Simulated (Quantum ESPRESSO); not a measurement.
# The valence band of CsI as photoemission sees it, part 12 of 17

Aim: the valence spectrum of CsI from He I to hard X-rays, and which orbitals make each feature.

Quantum ESPRESSO 7.5; DFT, PBE, plane waves, ultrasoft GBRV pseudopotentials, scalar-relativistic (the session's first sound run).

So far. Step 6 (With spin–orbit coupling: self-consistent run): The run ends at a pressure of 0.75 GPa. Step 10 (With LDA: self-consistent run): At this level the gap is 3.53 eV on the k-mesh of the self-consistent run, which can miss the band edges.

## (13) With LDA: bands

Level of this step: DFT, LDA, plane waves, ultrasoft GBRV pseudopotentials, scalar-relativistic (Quantum ESPRESSO).

The bands are solved at chosen points on the fixed potential.

bands.in

```
&control
  calculation = 'bands'
  prefix = 'pes'
  outdir = './tmp'
  pseudo_dir = './pp'
  verbosity = 'high'
/
&system
  ibrav = 0
  nat = 2
  ntyp = 2
  ecutwfc = 40.0
  ecutrho = 200.0
  occupations = 'smearing'
  nbnd = 16
  smearing = 'fd'
  degauss = 0.00147
/
&electrons
  conv_thr = 1.2e-08
  mixing_beta = 0.5
  electron_maxstep = 120
  diago_full_acc = .true.
/
ATOMIC_SPECIES
Cs 132.9055 cs_lda_v1.uspp.F.UPF
I 126.9045 i_lda_v1.uspp.F.UPF
CELL_PARAMETERS angstrom
 4.566700000 0.000000000 0.000000000
 0.000000000 4.566700000 0.000000000
 0.000000000 0.000000000 4.566700000
ATOMIC_POSITIONS crystal
Cs 0.000000000 0.000000000 0.000000000
I 0.500000000 0.500000000 0.500000000
K_POINTS crystal
92
 0.00000000 0.00000000 0.00000000 1
 0.00000000 0.03333333 0.00000000 1
 0.00000000 0.06666667 0.00000000 1
 0.00000000 0.10000000 0.00000000 1
 0.00000000 0.13333333 0.00000000 1
 0.00000000 0.16666667 0.00000000 1
 ! [... 84 more points ...]
 0.50000000 0.50000000 0.03333333 1
 0.50000000 0.50000000 0.00000000 1
```

Run with:

```bash
> OMP_NUM_THREADS=1 mpirun -n 4 pw.x -nk 4 -in bands.in > bands.out
```

Output:

```text
[banner, memory and clock lines left out]
Program PWSCF v.7.5 starts

          URL

     Atomic positions and unit cell read from directory:
     ./tmp/pes.save/

     Message from routine setup:
     using ibrav=0 with symmetry is DISCOURAGED, use correct ibrav instead

     G-vector sticks info

     bravais-lattice index     =            0
     lattice parameter (alat)  =       8.6298  a.u.
     unit-cell volume          =     642.6937 (a.u.)^3
     number of atoms/cell      =            2
     number of atomic types    =            2
     number of electrons       =        16.00
     number of Kohn-Sham states=           16
     kinetic-energy cutoff     =      40.0000  Ry
     charge density cutoff     =     200.0000  Ry
     Exchange-correlation= SLA  PZ   NOGX NOGC
                           (   1   1   0   0   0   0   0)

     celldm(1)=   8.629812  celldm(2)=   0.000000  celldm(3)=   0.000000
     celldm(4)=   0.000000  celldm(5)=   0.000000  celldm(6)=   0.000000

     crystal axes: (cart. coord. in units of alat)
               a(1) = (   1.000000   0.000000   0.000000 )
               a(2) = (   0.000000   1.000000   0.000000 )
               a(3) = (   0.000000   0.000000   1.000000 )

     reciprocal axes: (cart. coord. in units 2 pi/alat)
               b(1) = (  1.000000  0.000000  0.000000 )
               b(2) = (  0.000000  1.000000  0.000000 )
               b(3) = (  0.000000  0.000000  1.000000 )

     PseudoPot. # 1 for Cs read from file:
     ./pp/cs_lda_v1.uspp.F.UPF
     Pseudo is Ultrasoft + core correction, Zval =  9.0
     Generated by new atomic code, or converted to UPF format
     Using radial grid of  905 points,  6 beta functions with:
                l(1) =   0
                l(2) =   0
                l(3) =   1
                l(4) =   1
                l(5) =   2
                l(6) =   2
     Q(r) pseudized with  6 coefficients,  rinner =    1.500   1.500   1.500
                                                       1.500   1.500

     PseudoPot. # 2 for I  read from file:
     ./pp/i_lda_v1.uspp.F.UPF
     Pseudo is Ultrasoft + core correction, Zval =  7.0
     Generated by new atomic code, or converted to UPF format
     Using radial grid of  893 points,  6 beta functions with:
                l(1) =   0
                l(2) =   0
                l(3) =   1
                l(4) =   1
                l(5) =   2
                l(6) =   2
     Q(r) pseudized with  8 coefficients,  rinner =    1.500   1.500   1.500
                                                       1.500   1.500

     atomic species   valence    mass     pseudopotential
     Cs                9.00   132.90550     Cs( 1.00)
     I                 7.00   126.90450     I ( 1.00)

     48 Sym. Ops., with inversion, found

                                    s                        frac. trans.

      isym =  1     identity

 cryst.   s( 1) = (     1          0          0      )
                  (     0          1          0      )
                  (     0          0          1      )

 cart.    s( 1) = (  1.0000000  0.0000000  0.0000000 )
                  (  0.0000000  1.0000000  0.0000000 )
                  (  0.0000000  0.0000000  1.0000000 )

      isym =  2     180 deg rotation - cart. axis [0,0,1]

 cryst.   s( 2) = (    -1          0          0      )
                  (     0         -1          0      )
                  (     0          0          1      )

 cart.    s( 2) = ( -1.0000000  0.0000000  0.0000000 )
                  (  0.0000000 -1.0000000  0.0000000 )
                  (  0.0000000  0.0000000  1.0000000 )

      isym =  3     180 deg rotation - cart. axis [0,1,0]

 cryst.   s( 3) = (    -1          0          0      )
                  (     0          1          0      )
                  (     0          0         -1      )

 cart.    s( 3) = ( -1.0000000  0.0000000  0.0000000 )
                  (  0.0000000  1.0000000  0.0000000 )
                  (  0.0000000  0.0000000 -1.0000000 )

      isym =  4     180 deg rotation - cart. axis [1,0,0]

 cryst.   s( 4) = (     1          0          0      )
                  (     0         -1          0      )
                  (     0          0         -1      )

 cart.    s( 4) = (  1.0000000  0.0000000  0.0000000 )
                  (  0.0000000 -1.0000000  0.0000000 )
                  (  0.0000000  0.0000000 -1.0000000 )

      isym =  5     180 deg rotation - cart. axis [1,1,0]

 cryst.   s( 5) = (     0          1          0      )
[...]
cart.    s( 5) = (  0.0000000  1.0000000  0.0000000 )
[...]
isym =  6     180 deg rotation - cart. axis [1,-1,0]

 cryst.   s( 6) = (     0         -1          0      )
[...]
cart.    s( 6) = (  0.0000000 -1.0000000  0.0000000 )
[...]
isym =  7      90 deg rotation - cart. axis [0,0,-1]

 cryst.   s( 7) = (     0         -1          0      )
[...]
cart.    s( 7) = (  0.0000000  1.0000000  0.0000000 )
[...]
isym =  8      90 deg rotation - cart. axis [0,0,1]

 cryst.   s( 8) = (     0          1          0      )
[...]
cart.    s( 8) = (  0.0000000 -1.0000000  0.0000000 )
[...]
isym =  9     180 deg rotation - cart. axis [1,0,1]

 cryst.   s( 9) = (     0          0          1      )
[...]
cart.    s( 9) = (  0.0000000  0.0000000  1.0000000 )
[...]
isym = 10     180 deg rotation - cart. axis [-1,0,1]

 cryst.   s(10) = (     0          0         -1      )
[...]
cart.    s(10) = (  0.0000000  0.0000000 -1.0000000 )
[...]
isym = 11      90 deg rotation - cart. axis [0,1,0]

 cryst.   s(11) = (     0          0         -1      )
[...]
cart.    s(11) = (  0.0000000  0.0000000  1.0000000 )
[...]
isym = 12      90 deg rotation - cart. axis [0,-1,0]

 cryst.   s(12) = (     0          0          1      )
[...]
cart.    s(12) = (  0.0000000  0.0000000 -1.0000000 )
[...]
isym = 13     180 deg rotation - cart. axis [0,1,1]

 cryst.   s(13) = (    -1          0          0      )
[...]
cart.    s(13) = ( -1.0000000  0.0000000  0.0000000 )
[...]
isym = 14     180 deg rotation - cart. axis [0,1,-1]

 cryst.   s(14) = (    -1          0          0      )
[...]
cart.    s(14) = ( -1.0000000  0.0000000  0.0000000 )
[...]
isym = 15      90 deg rotation - cart. axis [-1,0,0]

 cryst.   s(15) = (     1          0          0      )
[...]
cart. coord. in units 2pi/alat
        k(    1) = (   0.0000000   0.0000000   0.0000000), wk =   0.0217391
        k(    2) = (   0.0000000   0.0333333   0.0000000), wk =   0.0217391
        k(    3) = (   0.0000000   0.0666667   0.0000000), wk =   0.0217391
        k(    4) = (   0.0000000   0.1000000   0.0000000), wk =   0.0217391
        k(    5) = (   0.0000000   0.1333333   0.0000000), wk =   0.0217391
        k(    6) = (   0.0000000   0.1666667   0.0000000), wk =   0.0217391
        k(    7) = (   0.0000000   0.2000000   0.0000000), wk =   0.0217391
        k(    8) = (   0.0000000   0.2333333   0.0000000), wk =   0.0217391
        k(    9) = (   0.0000000   0.2666667   0.0000000), wk =   0.0217391
        k(   10) = (   0.0000000   0.3000000   0.0000000), wk =   0.0217391
        k(   11) = (   0.0000000   0.3333333   0.0000000), wk =   0.0217391
        k(   12) = (   0.0000000   0.3666667   0.0000000), wk =   0.0217391
        k(   13) = (   0.0000000   0.4000000   0.0000000), wk =   0.0217391
        k(   14) = (   0.0000000   0.4333333   0.0000000), wk =   0.0217391
        k(   15) = (   0.0000000   0.4666667   0.0000000), wk =   0.0217391
        k(   16) = (   0.0000000   0.5000000   0.0000000), wk =   0.0217391
[...]
cryst. coord.
[...]
k(   85) = (   0.5000000   0.5000000   0.2333333), wk =   0.0217391
        k(   86) = (   0.5000000   0.5000000   0.2000000), wk =   0.0217391
        k(   87) = (   0.5000000   0.5000000   0.1666667), wk =   0.0217391
        k(   88) = (   0.5000000   0.5000000   0.1333333), wk =   0.0217391
        k(   89) = (   0.5000000   0.5000000   0.1000000), wk =   0.0217391
        k(   90) = (   0.5000000   0.5000000   0.0666667), wk =   0.0217391
        k(   91) = (   0.5000000   0.5000000   0.0333333), wk =   0.0217391
        k(   92) = (   0.5000000   0.5000000   0.0000000), wk =   0.0217391

     Dense  grid:    30839 G-vectors     FFT dimensions: (  40,  40,  40)

     Smooth grid:    21975 G-vectors     FFT dimensions: (  36,  36,  36)

     Dynamical RAM for                 wfc:       0.67 MB

     Dynamical RAM for     wfc (w. buffer):       0.67 MB

     Dynamical RAM for           str. fact:       0.94 MB

     Dynamical RAM for           local pot:       0.00 MB

     Dynamical RAM for          nlocal pot:       1.51 MB

     Dynamical RAM for                qrad:       2.27 MB

     Dynamical RAM for          rho,v,vnew:       2.88 MB

     Dynamical RAM for           G-vectors:       1.93 MB

     Dynamical RAM for          h,s,v(r/c):       0.05 MB

     Dynamical RAM for          <psi|beta>:       0.01 MB

     Dynamical RAM for                 psi:       1.34 MB

     Dynamical RAM for                hpsi:       1.34 MB

     Dynamical RAM for                spsi:       1.34 MB

     Dynamical RAM for      wfcinit/wfcrot:       1.35 MB

     Dynamical RAM for           addusdens:      22.35 MB

     Check: negative core charge=   -0.000002

     The potential is recalculated from file :
     ./tmp/pes.save/charge-density

     Starting wfcs are   17 randomized atomic wfcs

     Band Structure Calculation
     Davidson diagonalization with overlap

     Computing kpt #:     1  of    23 on this pool

     Computing kpt #:     2  of    23 on this pool

     Computing kpt #:     3  of    23 on this pool

     Computing kpt #:     4  of    23 on this pool

     Computing kpt #:     5  of    23 on this pool

     Computing kpt #:     6  of    23 on this pool

     Computing kpt #:     7  of    23 on this pool

     Computing kpt #:     8  of    23 on this pool

     Computing kpt #:     9  of    23 on this pool

     Computing kpt #:    10  of    23 on this pool

     Computing kpt #:    11  of    23 on this pool

     Computing kpt #:    12  of    23 on this pool

     Computing kpt #:    13  of    23 on this pool

     Computing kpt #:    14  of    23 on this pool

     Computing kpt #:    15  of    23 on this pool

     Computing kpt #:    16  of    23 on this pool

     Computing kpt #:    17  of    23 on this pool

     Computing kpt #:    18  of    23 on this pool

     Computing kpt #:    19  of    23 on this pool

     Computing kpt #:    20  of    23 on this pool

     Computing kpt #:    21  of    23 on this pool

     Computing kpt #:    22  of    23 on this pool

     Computing kpt #:    23  of    23 on this pool

     ethr =  7.50E-11,  avg # of iterations = 58.0

     End of band structure calculation

          k = 0.0000 0.0000 0.0000 (  2777 PWs)   bands (ev):

   -17.5554  -7.9236  -4.1869  -4.1869  -4.1869   2.7499   2.7499   2.7499
     6.3651   6.8259   6.8259  10.5537  10.5537  10.5537  13.0176  13.0176

          k = 0.0000 0.0333 0.0000 (  2769 PWs)   bands (ev):

   -17.5551  -7.9237  -4.1890  -4.1861  -4.1861   2.7246   2.7482   2.7482
     6.3951   6.8325   6.8510  10.5472  10.5472  10.5588  12.8989  13.0331

          k = 0.0000 0.0667 0.0000 (  2765 PWs)   bands (ev):

   -17.5543  -7.9238  -4.1951  -4.1840  -4.1840   2.6522   2.7434   2.7434
     6.4809   6.8525   6.9265  10.5289  10.5289  10.5741  12.6292  13.0795

          k = 0.0000 0.1000 0.0000 (  2765 PWs)   bands (ev):

   -17.5530  -7.9241  -4.2048  -4.1805  -4.1805   2.5416   2.7354   2.7354
     6.6126   6.8856   7.0518  10.5024  10.5024  10.5993  12.3068  13.1567

          k = 0.0000 0.1333 0.0000 (  2761 PWs)   bands (ev):

   -17.5512  -7.9245  -4.2175  -4.1759  -4.1759   2.4040   2.7248   2.7248
     6.7789   6.9316   7.2241  10.4724  10.4724  10.6340  11.9712  13.2638

          k = 0.0000 0.1667 0.0000 (  2765 PWs)   bands (ev):

   -17.5490  -7.9251  -4.2324  -4.1703  -4.1703   2.2505   2.7118   2.7118
     6.9713   6.9903   7.4371  10.4440  10.4440  10.6777  11.6371  13.3978

          k = 0.0000 0.2000 0.0000 (  2773 PWs)   bands (ev):

   -17.5466  -7.9259  -4.2486  -4.1639  -4.1639   2.0905   2.6970   2.6970
     7.0610   7.1848   7.6807  10.4217  10.4217  10.7296  11.3113  13.4412

          k = 0.0000 0.2333 0.0000 (  2753 PWs)   bands (ev):

   -17.5440  -7.9269  -4.2652  -4.1570  -4.1570   1.9318   2.6810   2.6810
     7.1432   7.4163   7.9439  10.4093  10.4093  10.7886  10.9976  13.1398

          k = 0.0000 0.2667 0.0000 (  2745 PWs)   bands (ev):

[...]
k = 0.0000 0.3000 0.0000 (  2753 PWs)   bands (ev):

[...]
k = 0.0000 0.3333 0.0000 (  2754 PWs)   bands (ev):

[...]
k = 0.0000 0.3667 0.0000 (  2762 PWs)   bands (ev):

[...]
k = 0.0000 0.4000 0.0000 (  2754 PWs)   bands (ev):

[...]
k = 0.0000 0.4333 0.0000 (  2774 PWs)   bands (ev):

[...]
k = 0.0000 0.4667 0.0000 (  2754 PWs)   bands (ev):

[...]
k = 0.0000 0.5000 0.0000 (  2762 PWs)   bands (ev):

[...]
k = 0.5000 0.5000 0.4333 (  2760 PWs)   bands (ev):

[...]
k = 0.5000 0.5000 0.4000 (  2748 PWs)   bands (ev):

[...]
k = 0.5000 0.5000 0.3667 (  2748 PWs)   bands (ev):

[...]
k = 0.5000 0.5000 0.3333 (  2744 PWs)   bands (ev):

   -17.4909  -7.6772  -4.4842  -4.4842  -4.3641   1.6123   1.6123   1.7667
     8.7100   9.3682   9.3682   9.8011  11.1984  11.1984  12.6345  12.6728

          k = 0.5000 0.5000 0.3000 (  2752 PWs)   bands (ev):

   -17.4930  -7.6873  -4.4959  -4.4959  -4.3293   1.6564   1.6564   1.8773
     8.4023   9.2663   9.2663   9.5156  11.3659  11.3659  12.6159  12.6247

          k = 0.5000 0.5000 0.2667 (  2736 PWs)   bands (ev):

   -17.4952  -7.6979  -4.5082  -4.5082  -4.2915   1.7039   1.7039   2.0016
     8.1068   9.1735   9.1735   9.2150  11.5278  11.5278  12.5729  12.5964

          k = 0.5000 0.5000 0.2333 (  2728 PWs)   bands (ev):

   -17.4975  -7.7088  -4.5207  -4.5207  -4.2523   1.7528   1.7528   2.1359
     7.8314   8.9105   9.0911   9.0911  11.6786  11.6786  12.5212  12.5767

          k = 0.5000 0.5000 0.2000 (  2728 PWs)   bands (ev):

[... further rows ...]
```

It took 17 s on 4 MPI ranks of Arm Neoverse V2, shared host; 66 s of CPU time.

Numbers from this step:

- gap on the path: 3.528 eV
- least direct gap on the path: 3.615 eV

Electronic bands along the path, in eV, zero at the valence-band maximum; v1 is the highest filled band, c1 the lowest empty one:

```tsv
point	v4	v3	v2	v1	c1	c2	c3	c4
Γ	-7.02	-0.09	-0.09	-0.09	3.53	3.99	3.99	7.72
X	-6.96	-1.62	-0.24	-0.24	5.00	6.24	6.51	6.58
M	-6.92	-0.87	-0.87	0.00	4.00	4.73	5.99	5.99
Γ	-7.02	-0.09	-0.09	-0.09	3.53	3.99	3.99	7.72
R	-7.29	-1.34	-1.34	-1.34	6.97	6.97	6.97	7.75
X	-6.96	-1.62	-0.24	-0.24	5.00	6.24	6.51	6.58
jump to R	-7.29	-1.34	-1.34	-1.34	6.97	6.97	6.97	7.75
M	-6.92	-0.87	-0.87	0.00	4.00	4.73	5.99	5.99
```

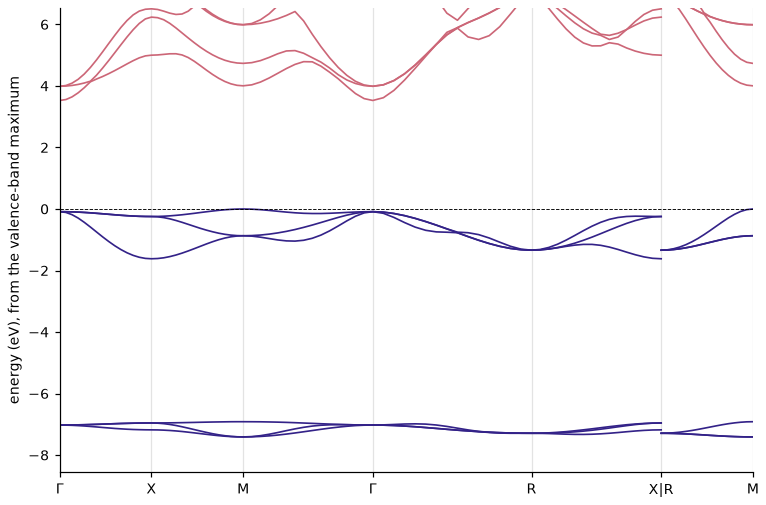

Electronic bands along the path; lines of filled and empty bands in two colours.

Side by side:

```tsv
quantity	this run	base run	difference
gap on the path (eV)	3.5282	3.8882	-0.360
least direct gap on the path (eV)	3.6152	3.9731	-0.358
```

One result that differs is the gap on the path, 3.53 eV against 3.89 eV.

At this level the gap is 3.53 eV on the path.

(Continued in part 13 of 17.)

[Logs are printed without paths, hosts, clocks, repeated set-up lines and the standing remarks that a program may print on its own settings, such as how far it seeks lower states.]

[Hosts, paths, dates, database ids (printed as entryN), source tags and the programs' standing remarks are cut or masked in the printed files.]

[Maps of the electrostatic potential energy from the unnamed code leave out the sawtooth potential of an applied field or a dipole correction, so their vacuum need not be flat; work functions include it.]

[Peak lists hold at most the 14 tallest peaks of each spectrum; further lines can be left out.]
